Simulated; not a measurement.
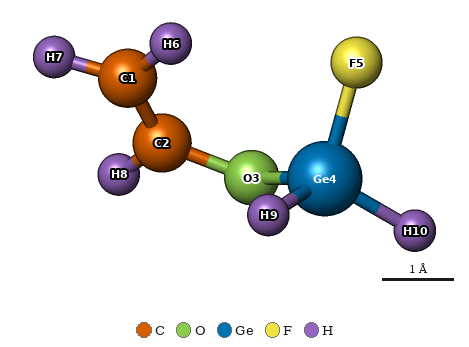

Figure 1. The input geometry (ball-and-stick view, seen at a tilt; atoms are numbered from 1 in the order of the input). Sticks mark near contacts. Bond lengths as drawn: C–C 1.33 Å, C–H 1.08 to 1.09 Å, C–O 1.35 Å, F–Ge 1.74 Å, Ge–H 1.53 Å and Ge–O 1.77 Å.

Molecular dynamics, with input and output: C2H5FGeO (part 1 of 2)

- system: C2H5FGeO, SMILES C=C[O][GeH2][F]
- method: UKS BLYP/def2-SVP

The geometry comes from this level: PBE0-D4/def2-TZVP. Figures and captions count atoms from 1; the log counts them from 0 in places.

The input
```yaml
crystal:
  periodic: [false, false, false]
  atoms:
    - {symbol: C, position_ang: [-1.000836, -0.879354, 0.878491]}
    - {symbol: C, position_ang: [0.219404, -1.183239, 0.455318]}
    - {symbol: O, position_ang: [0.942710, -0.523548, -0.480362]}
    - {symbol: Ge, position_ang: [0.687477, 1.197520, -0.825647]}
    - {symbol: F, position_ang: [-0.842706, 1.374591, -1.625572]}
    - {symbol: H, position_ang: [-1.573320, -0.053928, 0.469908]}
    - {symbol: H, position_ang: [-1.464776, -1.490214, 1.640414]}
    - {symbol: H, position_ang: [0.760160, -2.043250, 0.841665]}
    - {symbol: H, position_ang: [0.584383, 1.983522, 0.482750]}
    - {symbol: H, position_ang: [1.770703, 1.566602, -1.833963]}
basis:
  gaussian: {orbitals: def2-SVP}
magnetization: {spin_polarized: true, initial_magnetization: 0}
hamiltonian: {xc: {name: BLYP}}
md: {timestep: 2 fs, n_steps: 20, ensemble: nvt_nose_hoover, temperature: 1500, initial_velocities: maxwell_boltzmann, seed: 723}
```

Machine: 4 threads of Arm Neoverse V1, 23 GiB of memory available, shared host.

Run as:
```bash
dft run in.yaml --threads 4 --pin off --events-out ev --progress --plain --max-ram 10444MiB
```

The program's output
```
Functional definition: BLYP
  name "BLYP"
  cite "Becke, Phys. Rev. A 38, 3098 (1988) doi:10.1103/PhysRevA.38.3098"
  cite "Lee, Yang & Parr, Phys. Rev. B 37, 785 (1988) doi:10.1103/PhysRevB.37.785"
  parameter beta = 0.0042
  parameter a = 0.04918
  parameter b = 0.132
  parameter c = 0.2533
  parameter d = 0.349
  exchange = b88_x(beta = beta)
  correlation = lyp_c(a = a, b = b, c = c, d = d)
1248 factors; their error is unknown
mean field evaluation 1: about -63415.2771 eV, gradient 5.0e1 eV
mean field evaluation 2: about -63379.1295 eV, gradient 1.0e2 eV
mean field evaluation 4: about -63424.6595 eV, gradient 1.4e1 eV
mean field evaluation 8: about -63425.5369 eV, gradient 2.8e-1 eV
mean field evaluation 16: about -63425.4688 eV, gradient 1.9e-3 eV
mean field -63425.46876541 eV, -2330.8429858018 hartree, gradient 4.7e-5 eV, S^2 0.000000; 0 other end points of the search recorded, 0 dependent functions left out
the calculation of the forces begins
reference -63425.46909181 eV, -2330.8429977969 hartree; 33, 33 occupied and 80, 80 virtual orbitals, 1248 factors
md step     0: t =     0.00 fs  T =  1500.0 K  F+E_penalty+E_count = -63425.46876541 eV  E_kin = 1.551120 eV  conserved = -63423.91764542 eV  (32 SCF iters)
these checks for a lower state are left out or cut short: starts, cluster_reference, orbital_swaps, neighbouring_geometries, increment
1248 factors; their error is unknown
mean field -63425.06735073 eV, -2330.8282340847 hartree, gradient 2.1e-5 eV, S^2 0.000000; 0 other end points of the search recorded, 0 dependent functions left out
[... from here on the field's lines of each further geometry are left out, up to the last ...]
md step     1: t =     2.00 fs  T =  1184.5 K  F+E_penalty+E_count = -63425.06735073 eV  E_kin = 1.224867 eV  conserved = -63423.84250958 eV  (34 SCF iters)
md step     2: t =     4.00 fs  T =   691.0 K  F+E_penalty+E_count = -63424.50345270 eV  E_kin = 0.714526 eV  conserved = -63423.78912825 eV  (34 SCF iters)
md step     3: t =     6.00 fs  T =   722.0 K  F+E_penalty+E_count = -63424.58333151 eV  E_kin = 0.746603 eV  conserved = -63423.83736934 eV  (34 SCF iters)
md step     4: t =     8.00 fs  T =   688.6 K  F+E_penalty+E_count = -63424.57167258 eV  E_kin = 0.712119 eV  conserved = -63423.86093478 eV  (35 SCF iters)
md step     5: t =    10.00 fs  T =   823.6 K  F+E_penalty+E_count = -63424.70454679 eV  E_kin = 0.851657 eV  conserved = -63423.85540539 eV  (34 SCF iters)
md step     6: t =    12.00 fs  T =   913.6 K  F+E_penalty+E_count = -63424.80145568 eV  E_kin = 0.944774 eV  conserved = -63423.86082518 eV  (34 SCF iters)
md step     7: t =    14.00 fs  T =   513.1 K  F+E_penalty+E_count = -63424.29596349 eV  E_kin = 0.530556 eV  conserved = -63423.77112192 eV  (34 SCF iters)
md step     8: t =    16.00 fs  T =   693.3 K  F+E_penalty+E_count = -63424.51278661 eV  E_kin = 0.716906 eV  conserved = -63423.80326127 eV  (34 SCF iters)
md step     9: t =    18.00 fs  T =   955.4 K  F+E_penalty+E_count = -63424.89981944 eV  E_kin = 0.988003 eV  conserved = -63423.92184055 eV  (32 SCF iters)
md step    10: t =    20.00 fs  T =   862.2 K  F+E_penalty+E_count = -63424.49515556 eV  E_kin = 0.891571 eV  conserved = -63423.61681175 eV  (34 SCF iters)
md step    11: t =    22.00 fs  T =  1218.6 K  F+E_penalty+E_count = -63424.97185117 eV  E_kin = 1.260090 eV  conserved = -63423.72901973 eV  (40 SCF iters)
md step    12: t =    24.00 fs  T =   719.2 K  F+E_penalty+E_count = -63424.34770907 eV  E_kin = 0.743674 eV  conserved = -63423.62524199 eV  (35 SCF iters)
md step    13: t =    26.00 fs  T =   636.0 K  F+E_penalty+E_count = -63424.26796805 eV  E_kin = 0.657719 eV  conserved = -63423.63451110 eV  (36 SCF iters)
md step    14: t =    28.00 fs  T =   924.7 K  F+E_penalty+E_count = -63424.63468017 eV  E_kin = 0.956252 eV  conserved = -63423.70659688 eV  (34 SCF iters)
md step    15: t =    30.00 fs  T =   522.6 K  F+E_penalty+E_count = -63424.20893626 eV  E_kin = 0.540370 eV  conserved = -63423.70060702 eV  (35 SCF iters)
md step    16: t =    32.00 fs  T =   655.9 K  F+E_penalty+E_count = -63424.49603329 eV  E_kin = 0.678250 eV  conserved = -63423.85331624 eV  (34 SCF iters)
md step    17: t =    34.00 fs  T =   825.4 K  F+E_penalty+E_count = -63424.57482814 eV  E_kin = 0.853561 eV  conserved = -63423.76155592 eV  (33 SCF iters)
md step    18: t =    36.00 fs  T =   597.2 K  F+E_penalty+E_count = -63424.27968530 eV  E_kin = 0.617594 eV  conserved = -63423.70723891 eV  (36 SCF iters)
md step    19: t =    38.00 fs  T =   867.1 K  F+E_penalty+E_count = -63424.58770677 eV  E_kin = 0.896689 eV  conserved = -63423.74156346 eV  (33 SCF iters)
the calculation of the forces begins
reference -63424.95889563 eV, -2330.8242484332 hartree; 33, 33 occupied and 80, 80 virtual orbitals, 1248 factors
1248 factors; their error is unknown
mean field evaluation 192: about -63425.0291 eV, gradient 3.8e-1 eV
mean field -63424.95857033 eV, -2330.8242364788 hartree, gradient 1.2e-5 eV, S^2 0.000000; 1 other end points of the search recorded, 0 dependent functions left out
the calculation of the forces begins
reference -63424.95889563 eV, -2330.8242484332 hartree; 33, 33 occupied and 80, 80 virtual orbitals, 1248 factors
md step    20: t =    40.00 fs  T =  1139.0 K  F+E_penalty+E_count = -63424.95857033 eV  E_kin = 1.177845 eV  conserved = -63423.83905145 eV  (34 SCF iters)
```

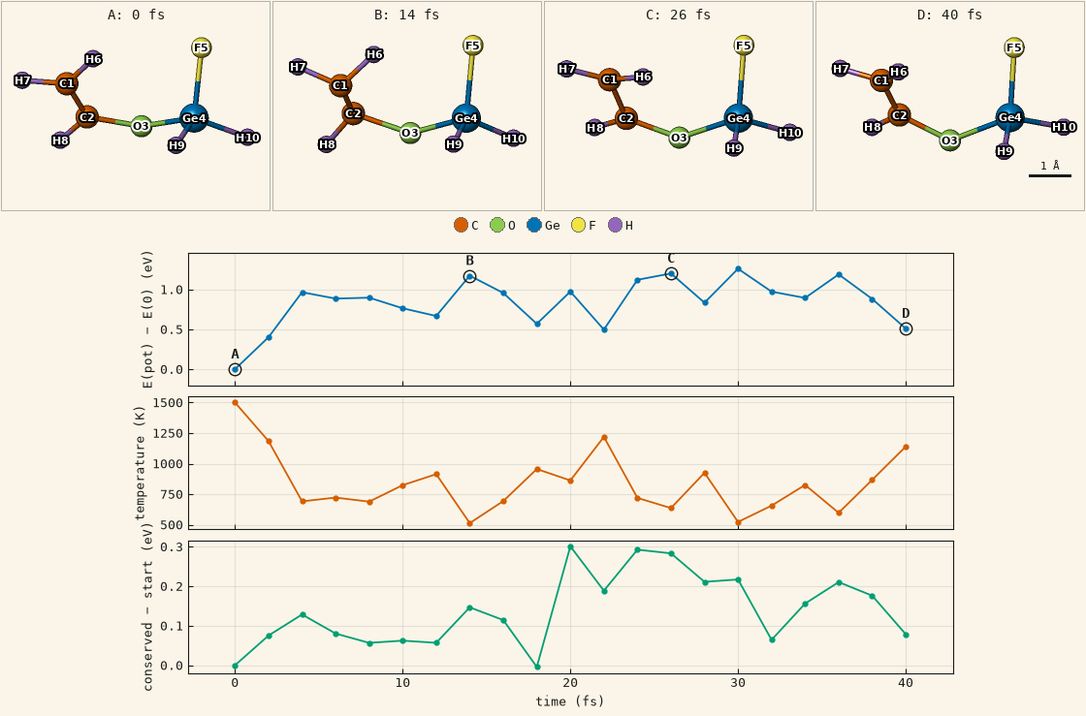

Figure 2. Frames of the molecular dynamics (ball-and-stick, seen at a tilt) above the curves, on which the letters mark them. The trajectory kept here has 21 frames over 40 fs. The temperature starts at 1500 K, ranges from 513 to 1500 K and averages 815 K over the second half. The potential energy ends 0.510 eV above its first value. The conserved quantity stays within 0.31 eV. After an unweighted best fit of the last frame on the first, the root-mean-square displacement is 0.31 Å, and H7 has moved furthest (0.53 Å).

```
Total energy: -63424.95889563 eV, -2330.8242484332 hartree
Atom 0 at    -1.066856    -0.900380     0.815021 Å, force     0.230180    -2.458035     0.600585 eV/Å
Atom 1 at     0.144581    -1.247597     0.426795 Å, force     2.363477    -0.315340    -1.102027 eV/Å
Atom 2 at     1.138054    -0.546279    -0.223420 Å, force    -0.921999     1.651697    -0.495939 eV/Å
Atom 3 at     0.685034     1.207254    -0.878830 Å, force     1.551655    -0.731731     0.548675 eV/Å
Atom 4 at    -0.904710     1.431898    -1.543911 Å, force    -0.681452    -0.199349    -0.015674 eV/Å
Atom 5 at    -1.467665     0.046977     0.932329 Å, force    -1.231265     2.156303    -0.081926 eV/Å
Atom 6 at    -1.503633    -1.828217     1.181629 Å, force    -1.108720     0.237730     0.588416 eV/Å
Atom 7 at     0.510197    -2.279710     0.579995 Å, force    -0.114185    -0.078710    -0.116460 eV/Å
Atom 8 at     0.845806     2.193007     0.325699 Å, force    -0.128299    -0.132677    -0.152699 eV/Å
Atom 9 at     1.614844     1.427393    -2.107977 Å, force     0.040607    -0.129887     0.227050 eV/Å
Dipole moment:     0.197257     0.172455     0.074723 e Å
```

Trajectory as extended XYZ (Å, eV, eV/Å), 21 frames, from step=0 to step=20
```
10
Properties=species:S:1:pos:R:3:forces:R:3 step=0 time_fs=0.0 energy=-63425.46876 temperature=1500.0
C    -1.0008   -0.8794    0.8785   -0.6864   0.1598   0.2743
C     0.2194   -1.1832    0.4553    0.4331  -0.3140  -0.0436
O     0.9427   -0.5235   -0.4804    0.6262  -0.4176  -0.3662
Ge    0.6875    1.1975   -0.8256    0.4638   0.6854  -0.0011
F    -0.8427    1.3746   -1.6256   -0.7851   0.1134  -0.4005
H    -1.5733   -0.0539    0.4699   -0.3167   0.3893  -0.2057
H    -1.4648   -1.4902    1.6404   -0.2886  -0.3288   0.4333
H     0.7602   -2.0433    0.8417    0.3110  -0.4964   0.2144
H     0.5844    1.9835    0.4828    0.0062   0.1524   0.2803
H     1.7707    1.5666   -1.8340    0.2366   0.0565  -0.1851
10
Properties=species:S:1:pos:R:3:forces:R:3 step=1 time_fs=2.0 energy=-63425.06735 temperature=1184.5
C    -0.9914   -0.8634    0.8929   -0.7313   0.5466  -1.2630
C     0.2416   -1.1999    0.4100   -1.8589  -2.9982   4.2168
O     0.9355   -0.5218   -0.4454    2.1562   0.1693  -1.8569
Ge    0.6879    1.1979   -0.8284    0.3351   1.0016   0.1130
F    -0.8528    1.3803   -1.6231   -0.5112   0.0501  -0.3462
H    -1.5926   -0.0351    0.3462    0.7047  -1.0719   0.9930
H    -1.5210   -1.5275    1.6063    0.1968   0.3277  -0.1733
H     0.7231   -2.1712    0.9744   -0.3952   2.0448  -1.6536
H     0.5751    2.0141    0.4838    0.0773  -0.0505  -0.0002
H     1.7935    1.5290   -1.8470    0.0264  -0.0195  -0.0296
10
Properties=species:S:1:pos:R:3:forces:R:3 step=2 time_fs=4.0 energy=-63424.50345 temperature=691.0
C    -0.9844   -0.8456    0.9033   -0.3912  -0.2141  -2.0383
C     0.2579   -1.2261    0.3783   -4.3665  -3.5172   6.6022
O     0.9334   -0.5197   -0.4148    3.4372   0.8966  -3.0397
Ge    0.6884    1.1988   -0.8311    0.2334   1.1813   0.1553
F    -0.8640    1.3861   -1.6214   -0.2357  -0.0037  -0.2786
H    -1.5849   -0.0573    0.2605    0.8349  -1.1459   1.4518
H    -1.5698   -1.5522    1.5655    0.5637   0.7469  -0.4871
H     0.6708   -2.2209    1.0439   -0.0115   2.3377  -2.2689
H     0.5687    2.0428    0.4848    0.1345  -0.2207  -0.2360
H     1.8172    1.4907   -1.8612   -0.1988  -0.0608   0.1394
10
Properties=species:S:1:pos:R:3:forces:R:3 step=3 time_fs=6.0 energy=-63424.58333 temperature=722.0
C    -0.9786   -0.8285    0.9072    0.4046  -1.3959  -2.0819
C     0.2601   -1.2637    0.3678   -5.1951  -1.7642   6.2968
O     0.9397   -0.5154   -0.3916    3.5245   0.7323  -2.9540
Ge    0.6891    1.2003   -0.8336    0.0936   1.0306   0.1401
F    -0.8756    1.3920   -1.6202    0.0015  -0.0474  -0.1920
H    -1.5453   -0.1233    0.2303    0.2002  -0.0955   0.9145
H    -1.5970   -1.5484    1.5060    0.4501   0.5565  -0.1700
H     0.6181   -2.1811    1.0265    0.6801   1.2745  -1.8601
H     0.5676    2.0630    0.4768    0.1596  -0.2600  -0.3079
H     1.8334    1.4500   -1.8701   -0.3193  -0.0311   0.2145
10
Properties=species:S:1:pos:R:3:forces:R:3 step=4 time_fs=8.0 energy=-63424.57167 temperature=688.6
C    -0.9715   -0.8159    0.9043    1.6271  -2.8451  -1.1411
C     0.2456   -1.3069    0.3775   -5.3377   3.9363   2.3418
O     0.9545   -0.5093   -0.3755    2.4776  -0.3597  -1.8881
Ge    0.6898    1.2023   -0.8362   -0.1030   0.6060   0.0802
F    -0.8872    1.3977   -1.6195    0.1967  -0.0834  -0.0964
H    -1.4979   -0.1931    0.2352   -0.9862   1.7181  -0.6387
H    -1.6069   -1.5232    1.4401   -0.0928  -0.0997   0.5564
H     0.5915   -2.0924    0.9379    2.3551  -2.7851   0.8306
H     0.5725    2.0733    0.4569    0.1493  -0.1499  -0.1949
H     1.8373    1.4081   -1.8708   -0.2862   0.0625   0.1503
10
Properties=species:S:1:pos:R:3:forces:R:3 step=5 time_fs=10.0 energy=-63424.70455 temperature=823.6
C    -0.9592   -0.8125    0.8978    0.5527  -2.5279  -1.0125
C     0.2140   -1.3375    0.3947   -2.8058   5.4481   0.3788
O     0.9752   -0.5041   -0.3640    1.1522  -1.3055  -0.8808
Ge    0.6905    1.2047   -0.8386   -0.3265   0.1353  -0.0111
F    -0.8984    1.4032   -1.6189    0.3575  -0.1094  -0.0138
H    -1.4883   -0.1971    0.2156   -0.6947   1.6800  -0.5322
H    -1.6204   -1.5018    1.3954   -0.4294  -0.4405   0.9554
H     0.6550   -2.1104    0.8810    2.1990  -3.1266   1.1091
H     0.5831    2.0778    0.4296    0.1154   0.0631   0.0434
H     1.8303    1.3686   -1.8657   -0.1204   0.1834  -0.0363
```

Time and hardware: the run behind this (10 atoms in its input) took 43 s of wall time on 4 threads of Arm Neoverse V1. The machine was shared with other jobs. The program was a development build.
